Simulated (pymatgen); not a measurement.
# NiS in two crystal structures

NiS is shown here in two structures: hexagonal P6₃/mmc with a = 3.425 Å and c = 5.340 Å, and trigonal R3m with a = 9.619 Å and c = 3.150 Å. Both X-ray powder patterns were calculated from the crystal structure from 0° to 25° for X-rays of 0.6199 Å (kinematic theory, neutral, spherical atoms, B factors of 1.4 to 1.7 Å²). Lines under 0.5 % of the strongest are left out.

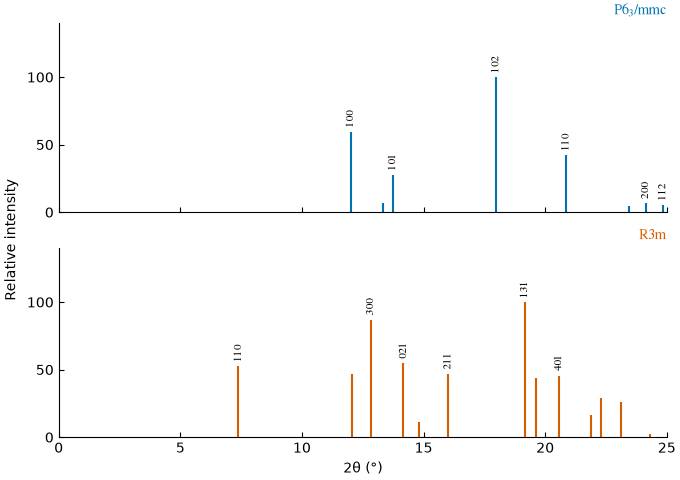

A line at 17.97° (100 %) points to P6₃/mmc: R3m has none within 0.6° of it. A line at 19.15° (100 %) points to R3m: P6₃/mmc has none within 0.6° of it. The P6₃/mmc form takes 13.6 Å³ an atom, the R3m form 14.0 Å³. The simulation doesn't tell which of the two is stable.

Measured cost of the runs behind these results (pymatgen, X-ray powder pattern, NiS): 2 runs, 1.4 to 1.5 s each, on 1 thread of Arm Neoverse V1, shared host.
